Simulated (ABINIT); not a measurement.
# Phonons q calculation of Ti (part 1 of 3)

The run: phonons q calculation of Ti (P6/mmm, 3 atoms in the cell). Method and program: Kohn-Sham DFT of a periodic cell, PBEsol, PseudoDojo NC SR PBEsol v0.4.1 standard, no spin polarisation (ABINIT 10.8.3).

The structure derives from a Materials Project entry.

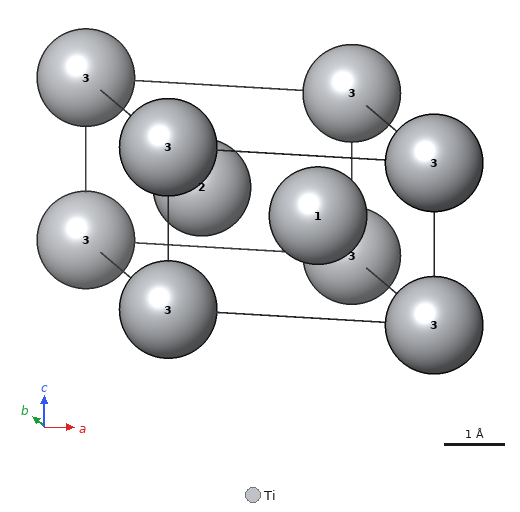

Fig. 1: The structure as given in the input (spheres-only view of the cell of the calculation, seen slightly off an axis; atoms are numbered from 1 in the order of the input). An atom can appear more than once, as a periodic image.

**The input**
```
ndtset 2

pp_dirpath "./"
pseudos "Ti.upf"

acell 3*1.0
rprim
     8.6310875383     0.0000000000     0.0000000000
    -4.3155437692     7.4747410705     0.0000000000
     0.0000000000     0.0000000000     5.3408276316
ntypat 1
znucl 22
natom 3
typat 1 1 1
xred
            2/3            1/3            1/2
            1/3            2/3            1/2
            0.0            0.0            0.0

ecut 38.0

ngkpt 6 6 8
nshiftk 1
shiftk 0.0 0.0 0.0

ixc -116133

nband 26
occopt 6
tsmear 0.00734986

nstep 80

prteig 0
prtebands 0
prtwf 0
prtden 0
prtpot 0

kptopt1 1
tolvrs1 1.0e-15
prtwf1 1
tolwfr1 1.0e-14
nbdbuf1 4
nline1 6

rfphon2 1
rfatpol2 1 3
rfdir2 1 1 1
getwfk2 1
kptopt2 3
nqpt2 1
qpt2 1/2 0.0 1/2
tolvrs2 1.0e-9
```

Run as:
```bash
mpirun --bind-to none -np 4 abinit run.abi > log 2>&1
```

**The program's output**
```
.Version 10.8.3 of ABINIT
 DATASET    1 : space group P6/m m m (#191); Bravais hP (primitive hexag.)
================================================================================
 Values of the parameters that define the memory need for DATASET  1.
     intxc =       0    ionmov =       0      iscf =       7    lmnmax =       6
     lnmax =       6     mgfft =      48  mpssoang =       3    mqgrid =    3001
     natom =       3  nloc_mem =       1    nspden =       1   nspinor =       1
    nsppol =       1      nsym =      24    n1xccc =    2501    ntypat =       1
    occopt =       6   xclevel =       2
       mpw =        3886          nfft =       69120          nkpt =          35
================================================================================
================================================================================

 DATASET    2 : space group P6/m m m (#191); Bravais hP (primitive hexag.)
================================================================================
 Values of the parameters that define the memory need for DATASET  2 (RF).
     intxc =       0      iscf =       7    lmnmax =       6     lnmax =       6
     mgfft =      48  mpssoang =       3    mqgrid =    3001     natom =       3
  nloc_mem =       1    nspden =       1   nspinor =       1    nsppol =       1
      nsym =      24    n1xccc =    2501    ntypat =       1    occopt =       6
   xclevel =       2
      nfft =       69120          nkpt =         288
================================================================================
================================================================================

--------------------------------------------------------------------------------
------------- Echo of variables that govern the present computation ------------
--------------------------------------------------------------------------------
 -outvars: echo values of preprocessed input variables --------
            acell      1.0000000000E+00  1.0000000000E+00  1.0000000000E+00 Bohr
              amu      4.78800000E+01
             ecut      3.80000000E+01 Hartree
           getwfk1          0
           getwfk2          1
                       outvar_i_n : Printing only first  50 k-points.
              ixc     -116133
           jdtset        1    2
                       outvar_i_n : Printing only first  50 k-points.
           kptopt1          1
           kptopt2          3
         kptrlatt        6    0    0      0    6    0      0    0    8
          kptrlen      4.27266211E+01
            natom           3
            nband1         26
            nband2         26
           nbdbuf1          4
           nbdbuf2          2
           ndtset           2
            ngfft          48      48      30
             nkpt1         35
             nkpt2        288
            nline1          6
            nline2          4
             nqpt1          0
             nqpt2          1
            nstep          80
             nsym          24
           ntypat           1
                       prtocc : prtvol=0, do not print more k-points.
           occopt           6
        optdriver1          0
        optdriver2          1
           prtden           0
        prtebands           0
           prteig           0
            prtwf1          1
            prtwf2          0
              qpt1     0.00000000E+00  0.00000000E+00  0.00000000E+00
              qpt2     5.00000000E-01  0.00000000E+00  5.00000000E-01
           rfphon1          0
           rfphon2          1
            rprim      8.6310875383E+00  0.0000000000E+00  0.0000000000E+00
                      -4.3155437692E+00  7.4747410705E+00  0.0000000000E+00
                       0.0000000000E+00  0.0000000000E+00  5.3408276316E+00
          spgroup         191
           tolvrs1     1.00000000E-15
           tolvrs2     1.00000000E-09
           tolwfr1     1.00000000E-14
           tolwfr2     0.00000000E+00
           tsmear      7.34986000E-03 Hartree
            typat      1  1  1
                       outvars : Printing only first  50 k-points.
           xangst      2.2836874137E+00  1.3184875431E+00  1.4131221340E+00
                      -1.7639482992E-11  2.6369750862E+00  1.4131221340E+00
                       0.0000000000E+00  0.0000000000E+00  0.0000000000E+00
            xcart      4.3155437691E+00  2.4915803568E+00  2.6704138158E+00
                      -3.3333791858E-11  4.9831607137E+00  2.6704138158E+00
                       0.0000000000E+00  0.0000000000E+00  0.0000000000E+00
             xred      6.6666666667E-01  3.3333333333E-01  5.0000000000E-01
                       3.3333333333E-01  6.6666666667E-01  5.0000000000E-01
                       0.0000000000E+00  0.0000000000E+00  0.0000000000E+00
            znucl       22.00000

================================================================================

 chkinp: Checking input parameters for consistency, jdtset=   1.

 chkinp: Checking input parameters for consistency, jdtset=   2.

================================================================================
== DATASET  1 ==================================================================

--- !DatasetInfo
iteration_state: {dtset: 1, }
dimensions: {natom: 3, nkpt: 35, mband: 26, nsppol: 1, nspinor: 1, nspden: 1, mpw: 3886, }
cutoff_energies: {ecut:  38.0, pawecutdg:  -1.0, }
electrons: {nelect:   3.60000000E+01, charge:   0.00000000E+00, occopt:   6.00000000E+00, tsmear:   7.34986000E-03, }
meta: {optdriver: 0, ionmov: 0, optcell: 0, iscf: 7, paral_kgb: 0, }
...

 Real(R)+Recip(G) space primitive vectors, cartesian coordinates (Bohr,Bohr^-1):
 R(1)=  8.6310875  0.0000000  0.0000000  G(1)=  0.1158603  0.0668919  0.0000000
 R(2)= -4.3155438  7.4747411  0.0000000  G(2)=  0.0000000  0.1337839  0.0000000
 R(3)=  0.0000000  0.0000000  5.3408276  G(3)=  0.0000000  0.0000000  0.1872369
 Unit cell volume ucvol=  3.4456427E+02 bohr^3
 Angles (23,13,12)=  9.00000000E+01  9.00000000E+01  1.20000000E+02 degrees

 getcut: wavevector=  0.0000  0.0000  0.0000  ngfft=  48  48  30
         ecut(hartree)=     38.000   => boxcut(ratio)=   2.00410

--- Pseudopotential description ------------------------------------------------
- pspini: atom type   1  psp file is ./Ti.upf
  22.00000  12.00000  180301                  znucl, zion, pspdat
12 -116133 2 -1 1586                          pspcod,pspxc,lmax,lloc,mmax
     nproj     2     2     2

   1.59507380E+03                                ecore*ucvol(ha*bohr**3)
--------------------------------------------------------------------------------

================================================================================

--- !BeginCycle
iteration_state: {dtset: 1, }
solver: {iscf: 7, nstep: 80, nline: 6, wfoptalg: 0, }
tolerances: {tolwfr: 1.00E-14, tolvrs: 1.00E-15, }
...

     iter   Etot(hartree)      deltaE(h)  residm     vres2
 ETOT  1  -177.81002206965    -1.778E+02 6.389E-02 1.570E+02
 ETOT  2  -177.06586233843     7.442E-01 6.377E-04 4.711E+03
 ETOT  3  -177.77031282003    -7.045E-01 7.120E-03 7.541E+02
 ETOT  4  -177.89647008766    -1.262E-01 9.137E-04 3.593E+01
 ETOT  5  -177.90243523355    -5.965E-03 8.066E-05 2.002E+00
 ETOT  6  -177.90279017228    -3.549E-04 4.999E-05 1.018E-02
 ETOT  7  -177.90279206725    -1.895E-06 4.983E-06 1.963E-04
 ETOT  8  -177.90279211885    -5.160E-08 1.636E-06 1.822E-05
 ETOT  9  -177.90279212006    -1.205E-09 2.653E-07 1.040E-05
 ETOT 10  -177.90279212198    -1.928E-09 7.004E-08 1.336E-08
 ETOT 11  -177.90279212199    -1.023E-11 1.658E-08 1.758E-09
 ETOT 12  -177.90279212199     6.395E-12 3.035E-09 6.161E-11
 ETOT 13  -177.90279212199    -1.279E-12 1.085E-09 4.991E-12
 ETOT 14  -177.90279212199    -1.307E-12 2.000E-10 5.809E-14
 ETOT 15  -177.90279212199    -3.695E-13 7.143E-11 1.945E-15
 ETOT 16  -177.90279212199     2.217E-12 1.314E-11 9.913E-17
 ETOT 17  -177.90279212199    -3.979E-12 4.688E-12 2.985E-16
 ETOT 18  -177.90279212199     7.958E-13 8.585E-13 1.254E-16
 ETOT 19  -177.90279212199    -1.620E-12 3.060E-13 3.296E-16
 ETOT 20  -177.90279212200    -1.734E-12 5.578E-14 1.504E-16
 ETOT 21  -177.90279212200    -5.400E-13 1.987E-14 2.350E-16
 ETOT 22  -177.90279212200    -1.421E-13 9.974E-15 6.256E-17

 At SCF step   22  max residual=  9.97E-15 < tolwfr=  1.00E-14 AND vres2   =  6.26E-17 < tolvrs=  1.00E-15 =>converged.

 Cartesian components of stress tensor (hartree/bohr^3)
  sigma(1 1)=  1.29263295E-04  sigma(3 2)=  0.00000000E+00
  sigma(2 2)=  1.29263295E-04  sigma(3 1)=  0.00000000E+00
  sigma(3 3)=  1.23008775E-04  sigma(2 1)=  9.07340310E-14

--- !ResultsGS
iteration_state: {dtset: 1, }
comment   : Summary of ground state results
lattice_vectors:
- [  8.6310875,   0.0000000,   0.0000000, ]
- [ -4.3155438,   7.4747411,   0.0000000, ]
- [  0.0000000,   0.0000000,   5.3408276, ]
lattice_lengths: [   8.63109,    8.63109,    5.34083, ]
lattice_angles: [ 90.000,  90.000, 120.000, ] # degrees, (23, 13, 12)
lattice_volume:   3.4456427E+02
convergence: {deltae: -1.421E-13, res2:  6.256E-17, residm:  9.974E-15, diffor: null, }
etotal    :  -1.77902792E+02
entropy   :   0.00000000E+00
fermie    :   3.67189667E-01
cartesian_stress_tensor: # hartree/bohr^3
- [  1.29263295E-04,   9.07340310E-14,   0.00000000E+00, ]
- [  9.07340310E-14,   1.29263295E-04,   0.00000000E+00, ]
- [  0.00000000E+00,   0.00000000E+00,   1.23008775E-04, ]
pressure_GPa:  -3.7417E+00
xred      :
- [  6.6667E-01,   3.3333E-01,   5.0000E-01, Ti]
- [  3.3333E-01,   6.6667E-01,   5.0000E-01, Ti]
- [  0.0000E+00,   0.0000E+00,   0.0000E+00, Ti]
cartesian_forces: # hartree/bohr
- [ -7.79926403E-30,  -1.35087216E-29,  -0.00000000E+00, ]
- [ -1.55985281E-29,  -1.04340684E-40,  -0.00000000E+00, ]
- [  2.33977921E-29,   1.35087216E-29,  -0.00000000E+00, ]
force_length_stats: {min:   1.55985281E-29, max:   2.70174431E-29, mean:   1.94048331E-29, }
...

 Integrated electronic density in atomic spheres:
 ------------------------------------------------
 Atom  Sphere_radius  Integrated_density
    1        2.00000          9.53857437
    2        2.00000          9.53857437
    3        2.00000          9.44146321
================================================================================

 ----iterations are completed or convergence reached----

 Mean square residual over all n,k,spin=   33.915E-16; max=  99.745E-16
 reduced coordinates (array xred) for    3 atoms
       0.666666666667      0.333333333333      0.500000000000
       0.333333333333      0.666666666667      0.500000000000
       0.000000000000      0.000000000000      0.000000000000
 rms dE/dt=  1.4714E-28; max dE/dt=  3.3658E-28; dE/dt below (all hartree)
    1       0.000000000000      0.000000000000      0.000000000000
    2       0.000000000000     -0.000000000000      0.000000000000
    3       0.000000000000      0.000000000000      0.000000000000

 cartesian coordinates (angstrom) at end:
    1      2.28368741373052     1.31848754307529     1.41312213404320
    2     -0.00000000001764     2.63697508615058     1.41312213404320
    3      0.00000000000000     0.00000000000000     0.00000000000000

 cartesian forces (hartree/bohr) at end:
    1     -0.00000000000000    -0.00000000000000    -0.00000000000000
    2     -0.00000000000000    -0.00000000000000    -0.00000000000000
    3      0.00000000000000     0.00000000000000    -0.00000000000000
 frms,max,avg= 1.1626456E-29 2.3397792E-29   0.000E+00  0.000E+00  0.000E+00 h/b

 cartesian forces (eV/Angstrom) at end:
    1     -0.00000000000000    -0.00000000000000    -0.00000000000000
    2     -0.00000000000000    -0.00000000000000    -0.00000000000000
    3      0.00000000000000     0.00000000000000    -0.00000000000000
 frms,max,avg= 5.9785642E-28 1.2031628E-27   0.000E+00  0.000E+00  0.000E+00 e/A
 length scales=  1.000000000000  1.000000000000  1.000000000000 bohr
              =  0.529177210544  0.529177210544  0.529177210544 angstroms
 Fermi (or HOMO) energy (hartree) =   0.36719   Average Vxc (hartree)=  -0.43481
 Eigenvalues (hartree) for nkpt=  35  k points:
 kpt#   1, nband= 26, wtk=  0.00347, kpt=  0.0000  0.0000  0.0000 (reduced coord)
  -1.71390   -1.70430   -1.69802   -0.84794   -0.84794   -0.84410   -0.84410   -0.83346
  -0.82597   -0.82289   -0.82155   -0.82155    0.14255    0.29449    0.34069    0.34069
   0.34439    0.34439    0.36584    0.39194    0.41482    0.41482    0.43436    0.43436
   0.43759    0.43759
      occupation numbers for kpt#   1
   2.00000    2.00000    2.00000    2.00000    2.00000    2.00000    2.00000    2.00000
   2.00000    2.00000    2.00000    2.00000    2.00000    2.00000    2.00000    2.00000
   2.00010    2.00010    1.30407   -0.00002    0.00000    0.00000    0.00000    0.00000
   0.00000    0.00000
 prteigrs : prtvol=0 or 1, do not print more k-points.

--- !EnergyTerms
iteration_state     : {dtset: 1, }
comment             : Components of total free energy in Hartree
kinetic             :  7.04086889133551E+01
hartree             :  3.59509186200731E+01
xc                  : -2.59245559401322E+01
Ewald energy        : -1.28112254736452E+02
psp_core            :  4.62924903180674E+00
local_psp           : -1.36219892919574E+02
non_local_psp       :  1.36496688726261E+00
internal            : -1.77902880143660E+02
'-kT*entropy'       :  8.80216642297920E-05
total_energy        : -1.77902792121996E+02
total_energy_eV     : -4.84098159067009E+03
band_energy         : -2.16161728824933E+01
...

 Cartesian components of stress tensor (hartree/bohr^3)
  sigma(1 1)=  1.29263295E-04  sigma(3 2)=  0.00000000E+00
  sigma(2 2)=  1.29263295E-04  sigma(3 1)=  0.00000000E+00
  sigma(3 3)=  1.23008775E-04  sigma(2 1)=  9.07340310E-14

-Cartesian components of stress tensor (GPa)         [Pressure= -3.7417E+00 GPa]
- sigma(1 1)=  3.80305744E+00  sigma(3 2)=  0.00000000E+00
- sigma(2 2)=  3.80305743E+00  sigma(3 1)=  0.00000000E+00
- sigma(3 3)=  3.61904310E+00  sigma(2 1)=  2.66948735E-09

================================================================================
== DATASET  2 ==================================================================

--- !DatasetInfo
iteration_state: {dtset: 2, }
dimensions: {natom: 3, nkpt: 288, mband: 26, nsppol: 1, nspinor: 1, nspden: 1, mpw: 3886, }
cutoff_energies: {ecut:  38.0, pawecutdg:  -1.0, }
electrons: {nelect:   3.60000000E+01, charge:   0.00000000E+00, occopt:   6.00000000E+00, tsmear:   7.34986000E-03, }
meta: {optdriver: 1, rfphon: 1, }
...

 mkfilename : getwfk/=0, take file _WFK from output of DATASET   1.

 Real(R)+Recip(G) space primitive vectors, cartesian coordinates (Bohr,Bohr^-1):
 R(1)=  8.6310875  0.0000000  0.0000000  G(1)=  0.1158603  0.0668919  0.0000000
 R(2)= -4.3155438  7.4747411  0.0000000  G(2)=  0.0000000  0.1337839  0.0000000
 R(3)=  0.0000000  0.0000000  5.3408276  G(3)=  0.0000000  0.0000000  0.1872369
 Unit cell volume ucvol=  3.4456427E+02 bohr^3
 Angles (23,13,12)=  9.00000000E+01  9.00000000E+01  1.20000000E+02 degrees
 setup1 : take into account q-point for computing boxcut.

 getcut: wavevector=  0.5000  0.0000  0.5000  ngfft=  48  48  30
         ecut(hartree)=     38.000   => boxcut(ratio)=   1.95733

--- Pseudopotential description ------------------------------------------------
- pspini: atom type   1  psp file is ./Ti.upf
  22.00000  12.00000  180301                  znucl, zion, pspdat
12 -116133 2 -1 1586                          pspcod,pspxc,lmax,lloc,mmax
     nproj     2     2     2

--------------------------------------------------------------------------------

 ==>  initialize data related to q vector <==

 The list of irreducible perturbations for this q vector is:
    1)    idir= 1    ipert=   1
    2)    idir= 2    ipert=   1
    3)    idir= 3    ipert=   1
    4)    idir= 1    ipert=   3
    5)    idir= 2    ipert=   3
    6)    idir= 3    ipert=   3

================================================================================

 The perturbation idir=   1  ipert=   2 is
 symmetric of a previously calculated perturbation.
 So, its SCF calculation is not needed.

 The perturbation idir=   2  ipert=   2 is
 symmetric of a previously calculated perturbation.
 So, its SCF calculation is not needed.

 The perturbation idir=   3  ipert=   2 is
 symmetric of a previously calculated perturbation.
 So, its SCF calculation is not needed.

--------------------------------------------------------------------------------
 Perturbation wavevector (in red.coord.)   0.500000  0.000000  0.500000
 Perturbation : displacement of atom   1   along direction   1
 The set of symmetries contains only one element for this perturbation.
 symkpt : not enough symmetry to change the number of k points.
```

The ABINIT run behind this took 54 min of wall time on 4 MPI ranks of Intel Xeon Platinum 8259CL (Skylake/Cascade Lake). The host was shared with other jobs, which can slow a run.
